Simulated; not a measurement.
## SrCoO₃: single-point calculation (part 1 of 2)

System: SrCoO₃ (Pm-3m, 5 atoms in the cell).
Method: DFT PBE+U, scalar-relativistic, plane waves, PAW, Ueff = 3.3 eV on Co d, spin-polarised.

The structure derives from an entry of the Crystallography Open Database. Figures and captions count atoms from 1; the log counts them from 0 in places.

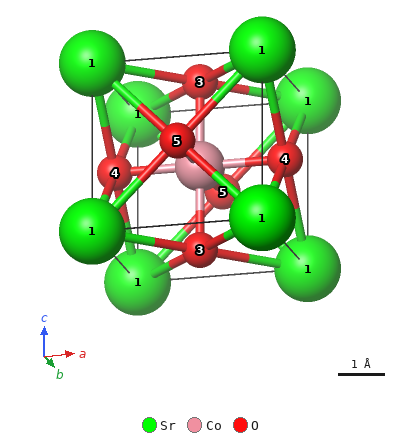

*The structure (ball-and-stick view of the cell of the calculation, seen at an oblique angle; atoms are numbered from 1 in the order of the input).*

The input:
```yaml
crystal:
  lattice:
    - [3.8289, 0.0, 0.0]
    - [0.0, 3.8289, 0.0]
    - [0.0, 0.0, 3.8289]
  atoms:
    - { symbol: Sr, position: [0.0, 0.0, 0.0] }
    - { symbol: Co, position: [0.5, 0.5, 0.5], spin: 5.0 }
    - { symbol: O, position: [0.5, 0.5, 0.0] }
    - { symbol: O, position: [0.0, 0.5, 0.5] }
    - { symbol: O, position: [0.5, 0.0, 0.5] }
basis:
  ecutwfc: 420
  ecutrho_ratio: 4
kpoints:
  mp_grid: { grid: [4, 4, 4] }
hamiltonian:
  xc: pbe
  hubbard: { sites: [{ species: Co, l: d, u_eff: 3.3 }] }
scf:
  occupations: { method: gaussian, width: 0.05 }
output:
  forces: true
  stress: true
  eigenvalues: true
  populations: true
  hubbard: { sites: [{ species: Co, l: d }] }
magnetization:
  spin_polarized: true
```

Hardware: 2 threads of Intel Xeon @ 2.50GHz (Skylake/Cascade Lake), 64 GiB of memory available, shared host.

Command:
```bash
dft run input.yaml --threads 2 --pin off --max-ram 5120MiB --backend cpu --events-out ev --progress --plain --runs-dir out
```

Output:
```
Warning: where an SCF of this run starts from atoms to list the orders of its open shells, Co (site 1, from 0) starts with 3.00 μB on its 3d shell, in the place of the 5.00 μB that the deck gives it: its open shells can hold no more by Hund's first rule. To start from spheres of the given moment, type scf.initial_density.shell_occupations: []
Sr: projections on atomic orbitals take those of the free atom [Ar 3d10] 4s2 4p6 5s2, of charge +0.00 (hamiltonian.pseudopotentials.projection_atoms); the dataset's partial waves leave at most 2.8e-6 of an orbital's norm unspanned inside its sphere
Co: projections on atomic orbitals take those of the free atom [Ne] 3s2 3p6 3d7 4s2, of charge +0.00 (hamiltonian.pseudopotentials.projection_atoms); the dataset's partial waves leave at most 1.4e-6 of an orbital's norm unspanned inside its sphere
O: projections on atomic orbitals take those of the free atom [He] 2s2 2p4, of charge +0.00 (hamiltonian.pseudopotentials.projection_atoms); the dataset's partial waves leave at most 1.9e-8 of an orbital's norm unspanned inside its sphere
Engine: dft, x86_64-unknown-linux-gnu
Pseudopotentials: kind: paw
Pseudopotential: Sr, paw, valence charge 10, recommended cutoff 420 eV (normal), Sr.paw
Pseudopotential: Co, paw, valence charge 17, recommended cutoff 420 eV (normal), Co.paw
Pseudopotential: O, paw, valence charge 6, recommended cutoff 420 eV (normal), O.paw
Functional definition: PBE
  parameter kappa = 0.804
  parameter beta = 0.06672455060314922
  exchange = pbe_x(kappa = kappa, mu = beta*pi^2/3)
  correlation = pbe_c(beta = beta)
Crystal: 5 atoms, lattice volume = 56.133 Å³
Basis set: ecut = 420 eV, 1045 PW (Γ), exchange–correlation on 54×54×54 points (8 copies of the dense FFT grid, shifted against one another)
Bands: 30, of which v1, the nominal top of the filled ones, is band 23 counted from 1 (22 counted from 0)
Symmetry: 48 space group operations
Space group: Pm-3m (ITA 221), of the structure as read, at distance tolerance 3.8e-5 Å
Magnetic group: BNS 221.92 (UNI 1594), of the structure as read, at distance tolerance 3.8e-5 Å
k-points: 10 of 64
Non-local potential: Sr, projectors of the file, l = 0: 3, l = 1: 2, l = 2: 2
Non-local potential: Co, projectors of the file, l = 0: 3, l = 1: 2, l = 2: 3, l = 3: 1
Non-local potential: O, projectors of the file, l = 0: 2, l = 1: 2, l = 2: 1
PAW form: soft (Blöchl's): semilocal exchange-correlation on the pseudo side does not see the compensation charge
PAW one-centre angular grid: Sr, 110 points (default); XC on 64 Gauss nodes
PAW one-centre angular grid: Co, 590 points (default); XC on 64 Gauss nodes
PAW one-centre angular grid: O, 110 points (default); XC on 64 Gauss nodes
Initial density: superposition of atomic densities (chi_scale 0.1, normalization cell, long waves kept (reshape's long-wave potential 0.00 eV rms))
Starting moments: Σ|m| = 5 μB on 1 of 5 sites
Initial wavefunctions: pseudopotential atomic-orbital guess
Functional: x = pbe(κ = 0.804, μ = 0.2195149727645171), c = pbe(β = 0.06672455060314922)
SCF iter   1: F=—  HF=-10370.276206 eV  |F-HF|=—  |Δ(HF+E_count)|=         —  Δρ=7.30e-2 (↑7.30e-2 ↓4.02e-2)  dr2=3.64e0  dr2_m=1.04e0  M=4.598 μB ∫|m|=4.598 μB  β_m=0.30  ethr=3.10e-3  ⟨swp⟩=7.0  Hψ=2873  notcnv=0
preconditioner: auto → Resta (q_TF=auto, 2.630 Å⁻¹)  ε∞=5.7  [insulator: Δε(μ)=0.097 eV  Ē_g=13.499 eV  σ=0.050 eV  W_gap=0.80  n_scr=18 (ndim 8)  ℏωp=29.3 eV  f_vac=0.000  D(μ)=2.10/eV (n_scr^D=18)  ε∞_Penn≈5.7]
spin=Collinear: Resta preconditioning applied to the charge; magnetization (m = ρ↑ − ρ↓) channel mixes plain (no charge-response kernel on spin).
SCF iter   2: F=—  HF=-10370.474224 eV  |F-HF|=—  |Δ(HF+E_count)|=   1.98e-1  Δρ=1.04e-1 (↑5.96e-2 ↓1.04e-1)  dr2=1.91e0  dr2_m=3.12e0  M=3.895 μB ∫|m|=3.895 μB  β_m=0.30  ethr=3.10e-3  ⟨swp⟩=2.0  Hψ=981  notcnv=0  defer=52
preconditioner: auto → Kerker (q_TF=auto, 2.630 Å⁻¹)  [metal: Δε(μ)=0.012 eV  Ē_g=13.542 eV  σ=0.050 eV  W_gap=0.13  n_scr=18 (ndim 8)  ℏωp=29.3 eV  f_vac=0.000  D(μ)=9.22/eV (n_scr^D=170)]
spin=Collinear: Kerker preconditioning applied to the charge; magnetization (m = ρ↑ − ρ↓) channel mixes plain (no charge-response kernel on spin).
SCF iter   3: F=—  HF=-10370.681936 eV  |F-HF|=—  |Δ(HF+E_count)|=   2.08e-1  Δρ=5.06e-2 (↑5.06e-2 ↓4.58e-2)  dr2=7.47e-1  dr2_m=1.06e0  M=3.906 μB ∫|m|=3.906 μB  β_m=0.30  ethr=3.10e-3  ⟨swp⟩=2.0  Hψ=827  notcnv=0  defer=48
SCF iter   4: F=—  HF=-10370.803569 eV  |F-HF|=—  |Δ(HF+E_count)|=   1.22e-1  Δρ=4.66e-2 (↑4.66e-2 ↓1.28e-2)  dr2=1.33e0  dr2_m=2.00e-1  M=4.148 μB ∫|m|=4.148 μB  β_m=0.30  ethr=1.66e-3  ⟨swp⟩=2.8  Hψ=1159  notcnv=0  defer=42
SCF iter   5: F=—  HF=-10370.794240 eV  |F-HF|=—  |Δ(HF+E_count)|=   9.33e-3  Δρ=7.87e-2 (↑2.86e-2 ↓7.87e-2)  dr2=1.17e0  dr2_m=1.46e0  M=3.811 μB ∫|m|=3.813 μB  β_m=0.30  ethr=1.66e-3  ⟨swp⟩=2.1  Hψ=977  notcnv=0  defer=46
SCF iter   6: F=—  HF=-10370.889056 eV  |F-HF|=—  |Δ(HF+E_count)|=   9.48e-2  Δρ=3.22e-2 (↑2.37e-2 ↓3.22e-2)  dr2=6.03e-2  dr2_m=3.97e-1  M=3.849 μB ∫|m|=3.854 μB  β_m=0.30  ethr=1.66e-3  ⟨swp⟩=2.0  Hψ=882  notcnv=0  defer=44
SCF iter   7: F=—  HF=-10370.973714 eV  |F-HF|=—  |Δ(HF+E_count)|=   8.47e-2  Δρ=5.77e-2 (↑2.20e-2 ↓5.77e-2)  dr2=7.62e-1  dr2_m=7.78e-1  M=3.489 μB ∫|m|=3.507 μB  β_m=0.30  ethr=1.34e-4  ⟨swp⟩=2.1  Hψ=701  notcnv=0  defer=47
SCF iter   8: F=—  HF=-10370.995882 eV  |F-HF|=—  |Δ(HF+E_count)|=   2.22e-2  Δρ=2.07e-2 (↑2.07e-2 ↓1.48e-2)  dr2=1.17e-2  dr2_m=1.61e-1  M=3.491 μB ∫|m|=3.526 μB  β_m=1.00  ethr=1.34e-4  ⟨swp⟩=2.1  Hψ=1059  notcnv=0  defer=48
SCF iter   9: F=—  HF=-10371.057287 eV  |F-HF|=—  |Δ(HF+E_count)|=   6.14e-2  Δρ=3.52e-2 (↑1.83e-2 ↓3.52e-2)  dr2=3.25e-1  dr2_m=3.05e-1  M=2.905 μB ∫|m|=3.067 μB  β_m=0.30  ethr=2.61e-5  ⟨swp⟩=2.0  Hψ=1210  notcnv=0  defer=46
SCF iter  10: F=—  HF=-10371.184854 eV  |F-HF|=—  |Δ(HF+E_count)|=   1.28e-1  Δρ=6.27e-2 (↑2.43e-2 ↓6.27e-2)  dr2=1.44e0  dr2_m=7.43e-1  M=2.511 μB ∫|m|=2.776 μB  β_m=0.30  ethr=2.61e-5  ⟨swp⟩=1.6  Hψ=712  notcnv=0  defer=45
SCF iter  11: F=—  HF=-10371.399230 eV  |F-HF|=—  |Δ(HF+E_count)|=   2.14e-1  Δρ=7.80e-2 (↑2.04e-2 ↓7.80e-2)  dr2=3.19e0  dr2_m=7.69e-1  M=2.469 μB ∫|m|=2.696 μB  β_m=0.30  ethr=2.61e-5  ⟨swp⟩=1.9  Hψ=751  notcnv=0  defer=45
SCF iter  12: F=—  HF=-10371.497560 eV  |F-HF|=—  |Δ(HF+E_count)|=   9.83e-2  Δρ=7.31e-2 (↑2.02e-2 ↓7.31e-2)  dr2=3.49e0  dr2_m=5.02e-1  M=2.469 μB ∫|m|=2.674 μB  β_m=0.30  ethr=2.61e-5  ⟨swp⟩=1.8  Hψ=787  notcnv=0  defer=47
SCF iter  13: F=—  HF=-10371.509627 eV  |F-HF|=—  |Δ(HF+E_count)|=   1.21e-2  Δρ=6.44e-2 (↑2.18e-2 ↓6.44e-2)  dr2=3.25e0  dr2_m=2.96e-1  M=2.469 μB ∫|m|=2.661 μB  β_m=0.30  ethr=2.61e-5  ⟨swp⟩=2.1  Hψ=998  notcnv=0  defer=44
SCF iter  14: F=—  HF=-10371.990211 eV  |F-HF|=—  |Δ(HF+E_count)|=   4.81e-1  Δρ=1.07e-1 (↑3.99e-2 ↓1.07e-1)  dr2=9.77e0  dr2_m=6.35e-1  M=2.355 μB ∫|m|=2.484 μB  β_m=0.30  ethr=2.61e-5  ⟨swp⟩=2.4  Hψ=1115  notcnv=0  defer=47
SCF iter  15: F=—  HF=-10371.674098 eV  |F-HF|=—  |Δ(HF+E_count)|=   3.16e-1  Δρ=7.21e-2 (↑3.50e-2 ↓7.21e-2)  dr2=5.31e0  dr2_m=1.99e-1  M=2.377 μB ∫|m|=2.537 μB  β_m=1.00  ethr=2.61e-5  ⟨swp⟩=2.5  Hψ=1319  notcnv=0  defer=41
SCF iter  16: F=—  HF=-10371.355770 eV  |F-HF|=—  |Δ(HF+E_count)|=   3.18e-1  Δρ=4.33e-2 (↑4.33e-2 ↓2.57e-2)  dr2=2.28e0  dr2_m=4.25e-2  M=2.375 μB ∫|m|=2.558 μB  β_m=1.00  ethr=2.61e-5  ⟨swp⟩=2.5  Hψ=1147  notcnv=0  defer=41
SCF iter  17: F=—  HF=-10371.274602 eV  |F-HF|=—  |Δ(HF+E_count)|=   8.12e-2  Δρ=2.92e-2 (↑2.92e-2 ↓1.01e-2)  dr2=7.46e-1  dr2_m=4.89e-2  M=2.375 μB ∫|m|=2.577 μB  β_m=1.00  ethr=2.61e-5  ⟨swp⟩=2.0  Hψ=1224  notcnv=0  defer=39
SCF iter  18: F=—  HF=-10371.248799 eV  |F-HF|=—  |Δ(HF+E_count)|=   2.58e-2  Δρ=1.48e-2 (↑1.48e-2 ↓3.01e-3)  dr2=7.21e-2  dr2_m=3.95e-2  M=2.375 μB ∫|m|=2.594 μB  β_m=1.00  ethr=2.61e-5  ⟨swp⟩=2.0  Hψ=1119  notcnv=0  defer=39
SCF iter  19: F=—  HF=-10371.267147 eV  |F-HF|=—  |Δ(HF+E_count)|=   1.83e-2  Δρ=6.48e-3 (↑6.48e-3 ↓3.48e-3)  dr2=5.33e-3  dr2_m=1.24e-2  M=2.375 μB ∫|m|=2.605 μB  β_m=0.30  ethr=2.61e-5  ⟨swp⟩=2.0  Hψ=736  notcnv=0  defer=40
Mixer restart at iter 19: flushing history
spin-set hold released at iteration 19 (site moments' squared step at or under half its running peak, from the soft ceiling on): the magnetisation degrees of freedom join the quasi-Newton model from the next iteration; the mixer history was flushed
SCF iter  20: F=—  HF=-10371.284808 eV  |F-HF|=—  |Δ(HF+E_count)|=   1.77e-2  Δρ=1.66e-2 (↑3.23e-3 ↓1.66e-2)  dr2=8.28e-2  dr2_m=4.95e-2  M=2.375 μB ∫|m|=2.625 μB  β_m=0.65  ethr=1.18e-5  ⟨swp⟩=2.2  Hψ=800  notcnv=0  defer=40  recentre
SCF iter  21: F=—  HF=-10371.311984 eV  |F-HF|=—  |Δ(HF+E_count)|=   2.72e-2  Δρ=2.57e-2 (↑1.41e-3 ↓2.57e-2)  dr2=3.06e-1  dr2_m=8.36e-2  M=2.375 μB ∫|m|=2.643 μB  β_m=0.82  ethr=1.18e-5  ⟨swp⟩=1.6  Hψ=639  notcnv=0  defer=40
SCF iter  22: F=—  HF=-10371.314815 eV  |F-HF|=—  |Δ(HF+E_count)|=   2.83e-3  Δρ=2.05e-2 (↑2.40e-4 ↓2.05e-2)  dr2=1.99e-1  dr2_m=5.38e-2  M=2.375 μB ∫|m|=2.651 μB  β_m=0.62  ethr=1.18e-5  ⟨swp⟩=2.0  Hψ=1108  notcnv=0  defer=40
SCF iter  23: F=—  HF=-10371.309196 eV  |F-HF|=—  |Δ(HF+E_count)|=   5.62e-3  Δρ=1.31e-2 (↑7.56e-4 ↓1.31e-2)  dr2=7.66e-2  dr2_m=2.40e-2  M=2.375 μB ∫|m|=2.652 μB  β_m=0.42  ethr=1.18e-5  ⟨swp⟩=2.0  Hψ=848  notcnv=0  defer=39
SCF iter  24: F=—  HF=-10371.306548 eV  |F-HF|=—  |Δ(HF+E_count)|=   2.65e-3  Δρ=2.97e-3 (↑7.36e-4 ↓2.97e-3)  dr2=3.22e-3  dr2_m=1.71e-3  M=2.375 μB ∫|m|=2.650 μB  β_m=0.70  ethr=1.18e-5  ⟨swp⟩=2.0  Hψ=889  notcnv=0  defer=39
SCF iter  25: F=—  HF=-10371.306580 eV  |F-HF|=—  |Δ(HF+E_count)|=   3.16e-5  Δρ=5.05e-4 (↑1.80e-4 ↓5.05e-4)  dr2=2.48e-4  dr2_m=2.16e-5  M=2.375 μB ∫|m|=2.654 μB  β_m=0.80  ethr=7.15e-6  ⟨swp⟩=1.4  Hψ=693  notcnv=0  defer=39
SCF iter  26: F=—  HF=-10371.306573 eV  |F-HF|=—  |Δ(HF+E_count)|=   6.53e-6  Δρ=1.93e-4 (↑1.07e-4 ↓1.93e-4)  dr2=3.07e-5  dr2_m=1.57e-6  M=2.375 μB ∫|m|=2.654 μB  β_m=0.90  ethr=5.51e-7  ⟨swp⟩=1.1  Hψ=576  notcnv=0  defer=40
SCF iter  27: F=—  HF=-10371.306570 eV  |F-HF|=—  |Δ(HF+E_count)|=   2.67e-6  Δρ=2.51e-5 (↑2.47e-5 ↓2.51e-5)  dr2=1.84e-6  dr2_m=4.40e-8  M=2.375 μB ∫|m|=2.654 μB  β_m=0.90  ethr=6.82e-8  ⟨swp⟩=2.4  Hψ=865  notcnv=0  defer=40
SCF iter  28: F=—  HF=-10371.306570 eV  |F-HF|=—  |Δ(HF+E_count)|=   2.18e-7  Δρ=4.68e-5 (↑1.40e-5 ↓4.68e-5)  dr2=1.69e-6  dr2_m=1.61e-7  M=2.375 μB ∫|m|=2.655 μB  β_m=0.90  ethr=4.10e-9  ⟨swp⟩=2.0  Hψ=847  notcnv=0  defer=40
SCF iter  29: F=—  HF=-10371.306570 eV  |F-HF|=—  |Δ(HF+E_count)|=   7.85e-8  Δρ=1.09e-5 (↑6.77e-6 ↓1.09e-5)  dr2=1.36e-7  dr2_m=3.46e-9  M=2.375 μB ∫|m|=2.655 μB  β_m=0.95  ethr=3.75e-9  ⟨swp⟩=1.0  Hψ=549  notcnv=0  defer=40
SCF iter  30: F=-10371.306570 eV  HF=-10371.306570 eV  |F-HF|=3.04e-9  |Δ(HF+E_count)|=  3.31e-10  Δρ=2.84e-6 (↑4.59e-7 ↓2.84e-6)  dr2=4.07e-9  dr2_m=8.11e-10  M=2.375 μB ∫|m|=2.654 μB  ethr=2.22e-10  ⟨swp⟩=11.2  Hψ=2426  notcnv=0
SCF 1 converged in 30 iterations: F = -10371.306570 eV  dr2 = 4.07e-9
  greatest PAW one-centre occupation: 1.001 electrons in one spin orbital (limit 2), on the Co atom at site 1 (counted from 0), in its partial waves of l = 0
Symmetry: 4 space group operations
k-points: 24 of 64
Initial density: read from a saved state, or passed on in memory by an earlier SCF of this step, an earlier step, the calling program or the single point that the run made first
Starting moments: Σ|m| = 5 μB on 1 of 5 sites; this step starts from the density that it was given
SCF iter   1: F=—  HF=-10370.497141 eV  |F-HF|=—  |Δ(HF+E_count)|=         —  Δρ=4.43e-2 (↑3.05e-2 ↓4.43e-2)  dr2=5.27e-1  dr2_m=3.80e-1  M=2.247 μB ∫|m|=2.417 μB  ethr=2.22e-6  ⟨swp⟩=1.1  Hψ=12981  notcnv=0
preconditioner: auto → Resta (q_TF=auto, 2.630 Å⁻¹)  ε∞=5.5  [insulator: Δε(μ)=0.087 eV  Ē_g=13.756 eV  σ=0.050 eV  W_gap=0.78  n_scr=18 (ndim 8)  ℏωp=29.3 eV  f_vac=0.000  D(μ)=2.24/eV (n_scr^D=18)  ε∞_Penn≈5.5]
spin=Collinear: Resta preconditioning applied to the charge; magnetization (m = ρ↑ − ρ↓) channel mixes plain (no charge-response kernel on spin).
SCF iter   2: F=—  HF=-10371.489587 eV  |F-HF|=—  |Δ(HF+E_count)|=         —  Δρ=2.61e-2 (↑4.92e-3 ↓2.61e-2)  dr2=3.54e-1  dr2_m=7.26e-2  M=2.316 μB ∫|m|=2.576 μB  ethr=2.22e-6  ⟨swp⟩=1.0  Hψ=7181  notcnv=0
preconditioner: auto → Kerker (q_TF=auto, 2.630 Å⁻¹)  [metal: Δε(μ)=0.005 eV  Ē_g=13.725 eV  σ=0.050 eV  W_gap=0.06  n_scr=18 (ndim 8)  ℏωp=29.3 eV  f_vac=0.000  D(μ)=4.46/eV (n_scr^D=56)]
spin=Collinear: Kerker preconditioning applied to the charge; magnetization (m = ρ↑ − ρ↓) channel mixes plain (no charge-response kernel on spin).
SCF iter   3: F=—  HF=-10371.487212 eV  |F-HF|=—  |Δ(HF+E_count)|=   2.37e-3  Δρ=5.52e-4 (↑5.52e-4 ↓4.74e-4)  dr2=1.12e-4  dr2_m=6.56e-5  M=2.375 μB ∫|m|=2.646 μB  ethr=2.22e-6  ⟨swp⟩=1.0  Hψ=4418  notcnv=0
SCF iter   4: F=—  HF=-10371.492218 eV  |F-HF|=—  |Δ(HF+E_count)|=   5.01e-3  Δρ=2.91e-4 (↑2.91e-4 ↓2.38e-4)  dr2=2.97e-5  dr2_m=2.33e-5  M=2.375 μB ∫|m|=2.650 μB  ethr=2.49e-7  ⟨swp⟩=1.0  Hψ=5195  notcnv=0
SCF iter   5: F=—  HF=-10371.492351 eV  |F-HF|=—  |Δ(HF+E_count)|=   1.33e-4  Δρ=6.35e-5 (↑4.43e-5 ↓6.35e-5)  dr2=3.43e-6  dr2_m=3.80e-7  M=2.375 μB ∫|m|=2.650 μB  ethr=6.59e-8  ⟨swp⟩=1.0  Hψ=4334  notcnv=0
SCF iter   6: F=—  HF=-10371.492352 eV  |F-HF|=—  |Δ(HF+E_count)|=   5.55e-7  Δρ=2.65e-5 (↑1.08e-5 ↓2.65e-5)  dr2=2.34e-7  dr2_m=9.56e-8  M=2.375 μB ∫|m|=2.651 μB  ethr=7.62e-9  ⟨swp⟩=1.0  Hψ=3931  notcnv=0
SCF iter   7: F=-10371.492352 eV  HF=-10371.492352 eV  |F-HF|=3.45e-9  |Δ(HF+E_count)|=   6.73e-7  Δρ=5.88e-6 (↑3.98e-6 ↓5.88e-6)  dr2=1.05e-8  dr2_m=9.49e-9  M=2.375 μB ∫|m|=2.651 μB  ethr=2.22e-10  ⟨swp⟩=1.0  Hψ=4148  notcnv=0
SCF iter   8: F=-10371.492352 eV  HF=-10371.492352 eV  |F-HF|=3.52e-9  |Δ(HF+E_count)|=  4.18e-11  Δρ=5.88e-6 (↑3.99e-6 ↓5.88e-6)  dr2=1.06e-8  dr2_m=9.50e-9  M=2.375 μB ∫|m|=2.651 μB  ethr=2.34e-11  ⟨swp⟩=1.0  Hψ=4975  notcnv=0
SCF 2 converged in 8 iterations: F = -10371.492352 eV  dr2 = 1.06e-8
  greatest PAW one-centre occupation: 1.001 electrons in one spin orbital (limit 2), on the Co atom at site 1 (counted from 0), in its partial waves of l = 1
```

Timing: the PBE+U single point behind this (5 atoms in its input) needed 1.9 min of wall time on 2 threads of Intel Xeon Platinum 8175M (Skylake/Cascade Lake). The machine was shared with other jobs. The program was a development build.
